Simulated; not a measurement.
# EuSn₃: electron bands by spin

EuSn₃ in the cubic space group Pm3̄m; a = 4.764 Å. Calculated with the LDA+U functional (a plane-wave cutoff of 420 eV and 8 × 8 × 8 k-points). The cell of 4 atoms carries a moment of 7.03 μB. Zero is the Fermi level, the same for both spins.

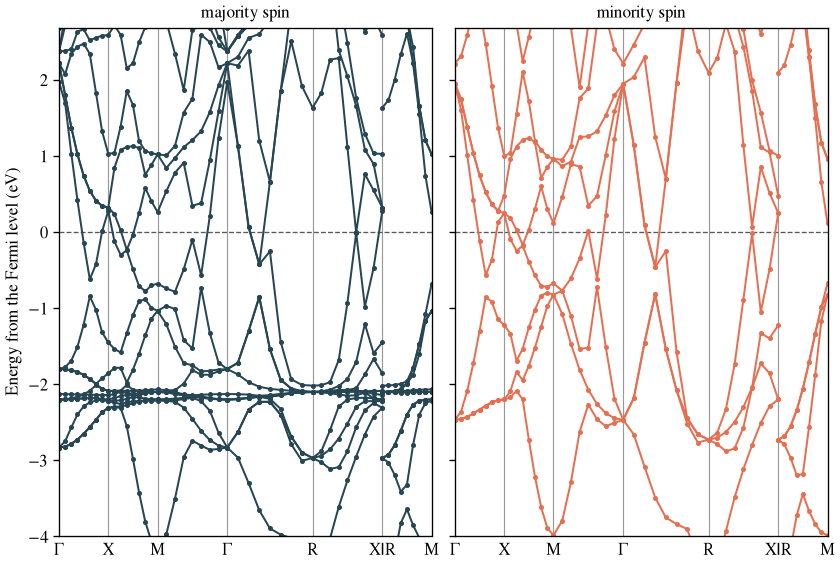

Two majority bands cross the Fermi level. Two minority bands cross the Fermi level. The bands are those of this one magnetic state; whether another order of the moments lies lower isn't tested here. No spin–orbit coupling is included, which for Sn changes the bands noticeably. Whether EuSn₃ takes this structure at room conditions isn't tested here.

Cost of the run (SCF, states at listed k-points, bands and DOS, LDA+U, spin-polarised, EuSn3, 4 atoms, k-mesh 8×8×8, cutoff 420 eV, dense mesh 10×10×10): 37 s of wall time on 4 threads of Arm Neoverse V1, shared host.
